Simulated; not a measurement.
# Be_H (site 1) (−2) in a 72-atom cell of BeH2 (Ibam)

How does the lattice of BeH2 (Ibam) respond to Be_H (site 1) at charge −2, and which states lie at the filling edge? The model is a cell of 72 host atoms with 1 H taken out and 1 Be put in.

Method: plane-wave PAW DFT, PBEsol; relaxation and single points of a defect supercell at fixed charge in a uniform background.

### Step 1. The structure

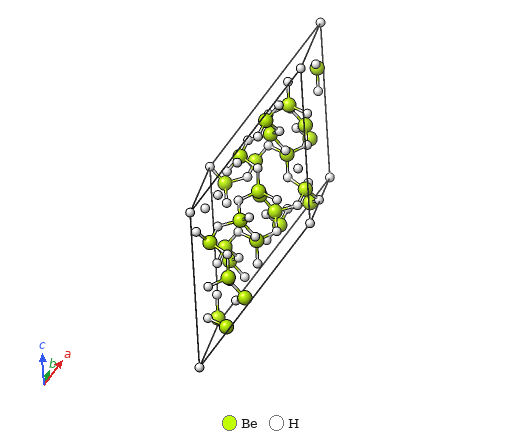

The starting structure, seen slightly off an axis (beryllium green, hydrogen white). Bonds to atoms that aren't drawn are left out. Some periodic images of atoms are drawn too.

The cell holds 72 atoms: 25 Be and 47 H. Its edges and angles: a = 11.555 Å, b = 8.530 Å, c = 9.625 Å, α = 78.8°, β = 46.4°, γ = 54.8°. It derives from BeH2 (space group Ibam). Nearest the centre at fractional (0.751, 0.403, 0.338): Be64 at 0.00 Å, Be12 at 1.43 Å, Be4 at 1.44 Å, H32 at 2.13 Å, H39 at 2.32 Å, H52 at 2.33 Å, H48 at 2.38 Å, H69 at 2.41 Å. The cell carries charge −2.

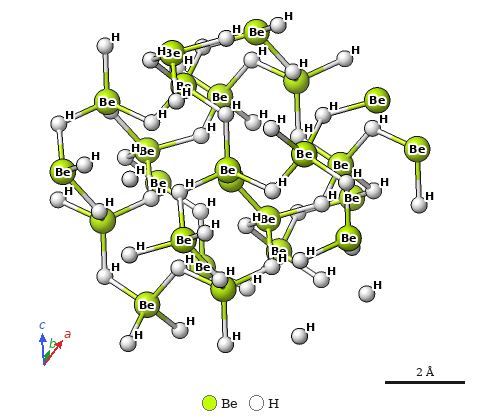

The atoms within 5 Å of the centre. Bonds to atoms that aren't drawn are left out.

Known beforehand: the electronic dielectric constant, (3.63, 3.74, 3.59), and the static one, (4.37, 5.16, 5.26), from a response run on this crystal (DFPT, PBEsol) at that run's own cell.

The cell's shortest repeat is 8.0 Å.

The run is spin-polarised, with the moment locked to 1 μB.

### Step 2. Relaxing the atoms, PBEsol

Each atom starts 0.05 Å or so off its site in a random direction. Forces are taken at one point at (¼, ¼, ¼). The cell holds 2 electrons more than the neutral one, with a uniform background that keeps it neutral on the whole. The electron count is odd, so at least one spin is unpaired; this run locks the moment at 1 μB.

qm2_M1.relax/input.yaml

```yaml
crystal:
  lattice:
    - [0.0, 8.75735955, 7.53777216]
    - [3.99332615, 0.0, 7.53777216]
    - [3.99332615, 8.75735955, 0.0]
  atoms:
    - { symbol: Be, position: [0.125, 0.625, 0.375] }
    - { symbol: Be, position: [0.375, 0.875, 0.625] }
    - { symbol: Be, position: [0.625, 0.125, 0.875] }
    - { symbol: Be, position: [0.875, 0.375, 0.125] }
    - { symbol: Be, position: [0.125, 0.625, 0.875] }
    - { symbol: Be, position: [0.375, 0.875, 0.125] }
    - { symbol: Be, position: [0.625, 0.125, 0.375] }
    - { symbol: Be, position: [0.875, 0.375, 0.625] }
    - { symbol: Be, position: [0.02468412, 0.47531588, 0.64340939] }
    - { symbol: Be, position: [0.27468412, 0.72531588, 0.89340939] }
    - { symbol: Be, position: [0.52468412, 0.97531588, 0.14340939] }
    - { symbol: Be, position: [0.77468412, 0.22531588, 0.39340939] }
    - { symbol: Be, position: [0.14340939, 0.35659061, 0.02468412] }
    - { symbol: Be, position: [0.39340939, 0.60659061, 0.27468412] }
    - { symbol: Be, position: [0.64340939, 0.85659061, 0.52468412] }
    - { symbol: Be, position: [0.89340939, 0.10659061, 0.77468412] }
    - { symbol: Be, position: [0.10659061, 0.89340939, 0.22531588] }
    - { symbol: Be, position: [0.35659061, 0.14340939, 0.47531588] }
    - { symbol: Be, position: [0.60659061, 0.39340939, 0.72531588] }
    - { symbol: Be, position: [0.85659061, 0.64340939, 0.97531588] }
    - { symbol: Be, position: [0.22531588, 0.77468412, 0.60659061] }
    - { symbol: Be, position: [0.47531588, 0.02468412, 0.85659061] }
    - { symbol: Be, position: [0.72531588, 0.27468412, 0.10659061] }
    - { symbol: Be, position: [0.97531588, 0.52468412, 0.35659061] }
    - { symbol: H, position: [0.16190418, 0.99209117, 0.24854513] }
    - { symbol: H, position: [0.41190418, 0.24209117, 0.49854513] }
    - { symbol: H, position: [0.66190418, 0.49209117, 0.74854513] }
    - { symbol: H, position: [0.91190418, 0.74209117, 0.99854513] }
    - { symbol: H, position: [0.00790883, 0.83809582, 0.40254049] }
    - { symbol: H, position: [0.25790883, 0.08809582, 0.65254049] }
    - { symbol: H, position: [0.50790883, 0.33809582, 0.90254049] }
    - { symbol: H, position: [0.75790883, 0.58809582, 0.15254049] }
    - { symbol: H, position: [0.24854513, 0.59745951, 0.66190418] }
    - { symbol: H, position: [0.49854513, 0.84745951, 0.91190418] }
    - { symbol: H, position: [0.74854513, 0.09745951, 0.16190418] }
    - { symbol: H, position: [0.99854513, 0.34745951, 0.41190418] }
    - { symbol: H, position: [0.09745951, 0.74854513, 0.99209117] }
    - { symbol: H, position: [0.34745951, 0.99854513, 0.24209117] }
    - { symbol: H, position: [0.59745951, 0.24854513, 0.49209117] }
    - { symbol: H, position: [0.84745951, 0.49854513, 0.74209117] }
    - { symbol: H, position: [0.21958051, 0.78041949, 0.46069034] }
    - { symbol: H, position: [0.46958051, 0.03041949, 0.71069034] }
    - { symbol: H, position: [0.71958051, 0.28041949, 0.96069034] }
    - { symbol: H, position: [0.96958051, 0.53041949, 0.21069034] }
    - { symbol: H, position: [0.21069034, 0.28930966, 0.46958051] }
    - { symbol: H, position: [0.46069034, 0.53930966, 0.71958051] }
    - { symbol: H, position: [0.71069034, 0.78930966, 0.96958051] }
    - { symbol: H, position: [0.96069034, 0.03930966, 0.21958051] }
    - { symbol: H, position: [0.03041949, 0.46958051, 0.78930966] }
    - { symbol: H, position: [0.28041949, 0.71958051, 0.03930966] }
    - { symbol: H, position: [0.53041949, 0.96958051, 0.28930966] }
    - { symbol: H, position: [0.78041949, 0.21958051, 0.53930966] }
    - { symbol: H, position: [0.03930966, 0.96069034, 0.78041949] }
    - { symbol: H, position: [0.28930966, 0.21069034, 0.03041949] }
    - { symbol: H, position: [0.53930966, 0.46069034, 0.28041949] }
    - { symbol: H, position: [0.78930966, 0.71069034, 0.53041949] }
    - { symbol: H, position: [0.15254049, 0.50145487, 0.25790883] }
    - { symbol: H, position: [0.40254049, 0.75145487, 0.50790883] }
    - { symbol: H, position: [0.65254049, 0.00145487, 0.75790883] }
    - { symbol: H, position: [0.90254049, 0.25145487, 0.00790883] }
    - { symbol: H, position: [0.00145487, 0.65254049, 0.58809582] }
    - { symbol: H, position: [0.25145487, 0.90254049, 0.83809582] }
    - { symbol: H, position: [0.50145487, 0.15254049, 0.08809582] }
    - { symbol: Be, position: [0.75145487, 0.40254049, 0.33809582] }
    - { symbol: H, position: [0.24209117, 0.41190418, 0.84745951] }
    - { symbol: H, position: [0.49209117, 0.66190418, 0.09745951] }
    - { symbol: H, position: [0.74209117, 0.91190418, 0.34745951] }
    - { symbol: H, position: [0.99209117, 0.16190418, 0.59745951] }
    - { symbol: H, position: [0.08809582, 0.25790883, 0.00145487] }
    - { symbol: H, position: [0.33809582, 0.50790883, 0.25145487] }
    - { symbol: H, position: [0.58809582, 0.75790883, 0.50145487] }
    - { symbol: H, position: [0.83809582, 0.00790883, 0.75145487] }
  host:
    repeats: [1, 1, 1]
    atoms:
      - { symbol: Be, position: [0.125, 0.625, 0.375] }
      - { symbol: Be, position: [0.375, 0.875, 0.625] }
      # ... 70 more atoms of the perfect host
total_charge: -2
basis:
  ecutwfc: 420
  xc_grid: 2
hamiltonian:
  xc: pbesol
kpoints:
  mp_grid: { grid: [1, 1, 1], shift: [0.25, 0.25, 0.25] }
magnetization:
  spin_polarized: true
  initial_magnetization: 1
  spin_locking: { lock_magnetization: hard }
scf:
  occupations: { method: fixed }
  max_iter: 80
output:
  forces: true
  charged_corrections:
    epsilon: [3.63, 3.74, 3.59]
    static_epsilon: [4.37, 5.16, 5.26]
    defect_position: [0.751455, 0.40254, 0.338096]
relax:
  f_tol: 0.02
  max_steps: 80
  random_displacement: { amplitude: 0.05, seed: 3208 }
checkpoint:
  write: "../qm2_M1.relax.run"
  compress: false
  write_wavefunctions: true
  write_every: 100000
```

The run is started by

```
$ dft run input.yaml --threads 4 --pin off --max-ram 7536MiB --backend cpu --events-out ev --progress --plain --runs-dir out
```

Numbers of over 12 decimals in the logs are rounded to 6 here.

What it wrote:

```text
[... repeated set-up lines and file paths are left out, and long positions are rounded to six places ...]
Engine: dft, aarch64-unknown-linux-gnu
Pseudopotentials: kind: paw
Pseudopotential: Be, paw, valence charge 2, recommended cutoff 420 eV (normal), Be.paw
Pseudopotential: H, paw, valence charge 1, recommended cutoff 420 eV (normal), H.paw
Functional definition: PBEsol
  exchange = pbesol_x
  correlation = pbesol_c
Crystal: 72 atoms, lattice volume = 527.207 Å³
Basis set: ecut = 420 eV, 10305 PW (Γ), exchange–correlation on 160×120×144 points (8 copies of the dense FFT grid, shifted against one another)
Bands: 122, of which v1, the nominal top of the filled ones, is band 50 counted from 1 (49 counted from 0)
Symmetry: 1 space group operations
k-points: 1
Non-local potential: Be, projectors of the file, l = 0: 2, l = 1: 2, l = 2: 1
Non-local potential: H, projectors of the file, l = 0: 2, l = 1: 1
PAW form: soft (Blöchl's): semilocal exchange-correlation on the pseudo side does not see the compensation charge
PAW frozen core: Be, regenerated for the run's functional, and the local potential with it (the file was generated under x = pbe(κ = 0.804, μ = 0.219515), c = pbe(β = 0.066725))
PAW one-centre angular grid: Be, 110 points (default); XC on 64 Gauss nodes
PAW one-centre angular grid: H, 110 points (default); XC on 64 Gauss nodes
Initial density: superposition of atomic densities (chi_scale 0.1, normalization cell, long waves kept (reshape's long-wave potential 0.06 eV rms))
Starting moments: Σ|m| = 1 μB on 72 of 72 sites
Initial wavefunctions: pseudopotential atomic-orbital guess
Functional: x = pbesol(κ = 0.804, μ = 0.123457), c = pbesol(β = 0.046)
SCF iter   1: F=—  HF=-2993.987577 eV  |F-HF|=—  |Δ(HF+E_count)|=         —  Δρ=4.46e-2 (↑4.46e-2 ↓4.41e-2)  dr2=4.86e1  dr2_m=7.48e-2  M=1.000 μB ∫|m|=1.010 μB  β_m=0.30  ethr=3.10e-3  ⟨swp⟩=6.0  Hψ=932  notcnv=0  defer=136
preconditioner: auto → Resta (q_TF=auto, 2.065 Å⁻¹)  ε∞=2.7  [insulator: Δε(μ)=0.191 eV  Ē_g=12.419 eV  n_scr=78 (ndim 8)  ℏωp=16.1 eV  f_vac=0.000  ε∞_Penn≈2.7]
spin=Collinear: Resta preconditioning applied to the charge; magnetization (m = ρ↑ − ρ↓) channel mixes plain (no charge-response kernel on spin).
SCF iter   2: F=—  HF=-2984.983615 eV  |F-HF|=—  |Δ(HF+E_count)|=    9.00e0  Δρ=2.99e-2 (↑2.95e-2 ↓2.99e-2)  dr2=1.93e1  dr2_m=2.09e-2  M=1.000 μB ∫|m|=1.008 μB  β_m=0.56  ethr=3.10e-3  ⟨swp⟩=4.0  Hψ=374  notcnv=0  defer=134
SCF iter   3: F=—  HF=-2979.012230 eV  |F-HF|=—  |Δ(HF+E_count)|=    5.97e0  Δρ=5.67e-3 (↑5.39e-3 ↓5.67e-3)  dr2=1.29e0  dr2_m=9.65e-3  M=1.000 μB ∫|m|=1.044 μB  β_m=0.70  ethr=3.10e-3  ⟨swp⟩=2.0  Hψ=368  notcnv=0  defer=134
SCF iter   4: F=—  HF=-2979.215490 eV  |F-HF|=—  |Δ(HF+E_count)|=   2.03e-1  Δρ=5.36e-3 (↑5.36e-3 ↓4.54e-3)  dr2=1.97e0  dr2_m=1.09e-2  M=1.000 μB ∫|m|=1.065 μB  β_m=0.55  ethr=1.31e-3  ⟨swp⟩=2.0  Hψ=273  notcnv=0  defer=137
SCF iter   5: F=—  HF=-2978.885239 eV  |F-HF|=—  |Δ(HF+E_count)|=   3.30e-1  Δρ=1.77e-3 (↑1.77e-3 ↓1.44e-3)  dr2=1.95e-1  dr2_m=1.48e-3  M=1.000 μB ∫|m|=1.079 μB  β_m=0.78  ethr=1.31e-3  ⟨swp⟩=2.0  Hψ=267  notcnv=0  defer=139
SCF iter   6: F=—  HF=-2978.872090 eV  |F-HF|=—  |Δ(HF+E_count)|=   1.31e-2  Δρ=5.58e-4 (↑5.56e-4 ↓5.58e-4)  dr2=2.12e-2  dr2_m=2.42e-4  M=1.000 μB ∫|m|=1.098 μB  β_m=0.73  ethr=1.97e-4  ⟨swp⟩=4.0  Hψ=196  notcnv=0  defer=141
SCF iter   7: F=—  HF=-2978.871024 eV  |F-HF|=—  |Δ(HF+E_count)|=   1.07e-3  Δρ=3.12e-4 (↑2.37e-4 ↓3.12e-4)  dr2=4.42e-3  dr2_m=9.30e-5  M=1.000 μB ∫|m|=1.105 μB  β_m=0.75  ethr=2.14e-5  ⟨swp⟩=2.0  Hψ=264  notcnv=0  defer=141
SCF iter   8: F=—  HF=-2978.870791 eV  |F-HF|=—  |Δ(HF+E_count)|=   2.33e-4  Δρ=1.09e-4 (↑1.09e-4 ↓1.09e-4)  dr2=4.18e-4  dr2_m=3.42e-5  M=1.000 μB ∫|m|=1.109 μB  β_m=0.87  ethr=4.47e-6  ⟨swp⟩=2.0  Hψ=118  notcnv=0  defer=141
SCF iter   9: F=—  HF=-2978.870891 eV  |F-HF|=—  |Δ(HF+E_count)|=   1.00e-4  Δρ=9.04e-5 (↑5.12e-5 ↓9.04e-5)  dr2=7.26e-5  dr2_m=2.02e-5  M=1.000 μB ∫|m|=1.116 μB  β_m=0.94  ethr=4.22e-7  ⟨swp⟩=3.0  Hψ=198  notcnv=0  defer=141
SCF iter  10: F=—  HF=-2978.871036 eV  |F-HF|=—  |Δ(HF+E_count)|=   1.45e-4  Δρ=5.83e-5 (↑5.83e-5 ↓5.46e-5)  dr2=6.28e-6  dr2_m=1.48e-5  M=1.000 μB ∫|m|=1.126 μB  β_m=0.97  ethr=1.01e-8  ⟨swp⟩=4.0  Hψ=572  notcnv=0
SCF iter  11: F=—  HF=-2978.871133 eV  |F-HF|=—  |Δ(HF+E_count)|=   9.66e-5  Δρ=5.46e-5 (↑5.32e-5 ↓5.46e-5)  dr2=3.95e-6  dr2_m=1.37e-5  M=1.000 μB ∫|m|=1.134 μB  β_m=0.98  ethr=6.34e-9  ⟨swp⟩=6.0  Hψ=460  notcnv=0
SCF iter  12: F=—  HF=-2978.871232 eV  |F-HF|=—  |Δ(HF+E_count)|=   9.94e-5  Δρ=5.35e-5 (↑4.87e-5 ↓5.35e-5)  dr2=2.73e-6  dr2_m=1.23e-5  M=1.000 μB ∫|m|=1.143 μB  β_m=0.41  ethr=3.99e-9  ⟨swp⟩=6.0  Hψ=463  notcnv=0
SCF iter  13: F=—  HF=-2978.871382 eV  |F-HF|=—  |Δ(HF+E_count)|=   1.50e-4  Δρ=4.67e-5 (↑4.43e-5 ↓4.67e-5)  dr2=1.55e-6  dr2_m=9.74e-6  M=1.000 μB ∫|m|=1.159 μB  β_m=0.13  ethr=2.76e-9  ⟨swp⟩=6.0  Hψ=548  notcnv=0
SCF iter  14: F=—  HF=-2978.871521 eV  |F-HF|=—  |Δ(HF+E_count)|=   1.39e-4  Δρ=3.83e-5 (↑3.72e-5 ↓3.83e-5)  dr2=1.51e-6  dr2_m=6.59e-6  M=1.000 μB ∫|m|=1.178 μB  β_m=0.35  ethr=1.57e-9  ⟨swp⟩=6.5  Hψ=549  notcnv=0
[...]
relax step  22: F+E_penalty+E_count = -2987.35395781 eV  Δ(F+E_penalty+E_count) = -7.794e-3 eV  max|allowed force component| = 9.108e-2 eV/Å  Δτ_max = 0.2000 Å  (7 SCF iters, dr2 threshold 2.50e-6 eV, accepted)
relax step  23: F+E_penalty+E_count = -2987.35988937 eV  Δ(F+E_penalty+E_count) = -5.932e-3 eV  max|allowed force component| = 4.584e-2 eV/Å  Δτ_max = 0.0694 Å  (6 SCF iters, dr2 threshold 4.25e-6 eV, accepted)
relax step  24: F+E_penalty+E_count = -2987.36343267 eV  Δ(F+E_penalty+E_count) = -3.543e-3 eV  max|allowed force component| = 3.045e-2 eV/Å  Δτ_max = 0.0349 Å  (6 SCF iters, dr2 threshold 5.32e-7 eV, accepted)
relax step  25: F+E_penalty+E_count = -2987.36516294 eV  Δ(F+E_penalty+E_count) = -1.730e-3 eV  max|allowed force component| = 2.318e-2 eV/Å  Δτ_max = 0.0827 Å  (7 SCF iters, accepted)
[...]
relax step  26: F+E_penalty+E_count = -2987.36612420 eV  Δ(F+E_penalty+E_count) = -9.613e-4 eV  max|allowed force component| = 1.504e-2 eV/Å  Δτ_max = 0.0229 Å  (6 SCF iters, accepted)
NSCF: frozen V_eff on 1 k-points
the band table was solved once a step of the walk had ended and its energy, with any forces and stress, was formed, with the checks that follow a solve (1629 applications of the Hamiltonian). They found nothing against the state; [...]
SCF converged after 6 iterations
Stability checked in part: among states of this total moment the steps that led to this state did not find it unstable. No probe was made; neither looks for a lower state of another moment (fixed_total_moment; see scf.lower_state_search)
Magnetization: 1.0000 μB (50.0000 up, 49.0000 down)
Absolute magnetization: 1.1060 μB (∫|ρ↑−ρ↓|, with the PAW one-centre terms)
Spin contamination: 0.0035 ħ² per cell (⟨S²⟩ above its minimum at these occupations)
Per-site moments (μB) at R_I (Å): [(0.00275742, 0.580199), (0.0094666, 0.592673), (0.000293193, 0.580623), [... 69 left out ...]
Free energy (F): -2987.366124 eV
Harris-Foulkes:  -2987.366124 eV  (|F-HF|=6.10e-10)
Internal energy: -2987.366124 eV  (E = F + TS)
E sigma→0 (E₀):  -2987.366124 eV
Fermi energy:    3.077840 (↑ 3.077840, ↓ 1.341883) eV
--- Per-component energies (eV) ---
  E_band       = -311.898727
  E_kinetic    = 1164.144739
  E_local      = -994.189654  (includes V_loc(G=0)·N_el)
  E_nonlocal   = 189.684315
  E_hartree    = 230.220531
  E_xc         = -909.987830
  E_vxc        = -1066.477671  (∫ρ·V_xc dr)
  E_paw        = -1455.514211  (= ΣΔE_a)
  E_vpaw       = -65.441058  (= ΣTr[D̂ρ^β])
  E_aug_tail   = -0.060404  (compensation charges beyond the density's cutoff)
  E_ewald      = -1211.901894
  E_core_change = 0.238283  (= ΣΔE_core)
  E_smearing   = -0.000000  (= −TS)
  E_closure    = 0.000000  (closes the sum)
  E_deformation_potential = -18.583704  (in the stress; not in F)
  Σ components = -2987.366124   (vs F -2987.366124, Δ=0.00e0)
--- Forces (eV/Å), atoms counted from 1 ---
  atom   1  Be    -0.00110646     0.00387504    -0.00044984
  atom   2  Be     0.00259003    -0.00566475     0.00072396
  [... 1 atom left out ...]
  atom   4  Be     0.00106961    -0.00284527    -0.00249460
  [... 7 atoms left out ...]
  atom  12  Be    -0.00347127    -0.00230244    -0.00080247
  [... 19 atoms left out ...]
  atom  32  H      0.00085511    -0.00259267     0.00009225
  [... 6 atoms left out ...]
  atom  39  H      0.00062028     0.00279962    -0.00133048
  [... 6 atoms left out ...]
  atom  46  H      0.00031136     0.01019075    -0.01125227
  [... 1 atom left out ...]
  atom  48  H      0.00109988     0.00040971    -0.00010244
  [... 3 atoms left out ...]
  atom  52  H     -0.00215787     0.00112668    -0.00185206
  [... 7 atoms left out ...]
  atom  60  H      0.00051556    -0.00035584     0.00045770
  [... 3 atoms left out ...]
  atom  64  Be    -0.00005850     0.00879405     0.00354298
  [... 4 atoms left out ...]
  atom  69  H      0.00242449     0.00334214     0.00049234
  [... 3 atoms left out ...]
  max |Σ_I F_I| component: 4.86e-6 eV/Å
--- Charged-cell corrections in eV (Makov–Payne, q = -2.000 e, ε = [4.370, 5.160, 5.260]) ---
  F (periodic)     = -2987.366124  (uncorrected; the corrections below are reported, never added to it)
  E_corr1          = +2.077756  (monopole, q²α_M/2ε̄L, of the cell on which ε is isotropic)
  F Makov-Payne    = -2985.288368  (F + E_corr1; no measured alignment; for a localised charge, not one spread in a band: unchecked)
  no potential alignment in this run, which stands beside a crystal: run the host's input off dft write-host-input, and read the two finished runs by dft place-levels (neither reads a slab, a wire or a sheet, whose cell leaves a vacuum)
--- Band table (eV) ---
  k-point 0 ↑: bands = ["-7.9634", "-6.9050", "-6.6943", "-6.5818", [... 114 left out ...] "12.5421", "12.6272", "12.7440", "12.8925"]
  k-point 0 ↓: bands = ["-7.9287", "-6.8596", "-6.6801", "-6.5443", [... 114 left out ...] "12.5889", "12.6887", "12.8017", "12.9346"]
--- Relaxed structure (26 steps of the walk, 26 accepted, 0 SCFs on fresh bases) ---
  F+E_penalty+E_count = -2987.36612420 eV   max|allowed force component| = 1.504e-2 eV/Å
  atoms:
    - { symbol: Be, position: [0.122923, 0.624461, 0.367238] }
    - { symbol: Be, position: [0.379418, 0.870684, 0.605715] }
    [... 1 atom left out ...]
    - { symbol: Be, position: [0.851088, 0.403285, 0.152521] }
    [... 7 atoms left out ...]
    - { symbol: Be, position: [0.768218, 0.260495, 0.393721] }
    [... 19 atoms left out ...]
    - { symbol: H, position: [0.739821, 0.600597, 0.144377] }
    [... 6 atoms left out ...]
    - { symbol: H, position: [0.610468, 0.245612, 0.482681] }
    [... 6 atoms left out ...]
    - { symbol: H, position: [0.410792, 0.527757, 0.757361] }
    [... 1 atom left out ...]
    - { symbol: H, position: [0.965936, 0.075915, 0.213005] }
    [... 3 atoms left out ...]
    - { symbol: H, position: [0.769221, 0.219821, 0.545483] }
    [... 7 atoms left out ...]
    - { symbol: H, position: [0.886713, 0.270902, 0.029497] }
    [... 3 atoms left out ...]
    - { symbol: Be, position: [0.672303, 0.574410, 0.455716] }
    [... 4 atoms left out ...]
    - { symbol: H, position: [0.068271, 0.300765, -0.014095] }
    [... 3 atoms left out ...]
```

Run time: 2.1 min. Hardware: 4 threads of Arm Neoverse V2, shared host; peak memory 1.1 GiB; 8.3 min of CPU time.

(Continued in part 2 of 2.)

[Logs are printed without paths, hosts, clocks, repeated set-up lines and the standing remarks that a program may print on its own settings, such as how far it seeks lower states.]

[Hosts, paths, dates, database ids (printed as entryN), source tags and the programs' standing remarks are cut or masked in the printed files.]

[A defect's name tells the site on which it was built; relaxed atoms can leave that site.]

[For some hosts the program warned that the k-mesh of the response run may be too coarse for force constants and the static dielectric constant; such warnings are not shown here.]
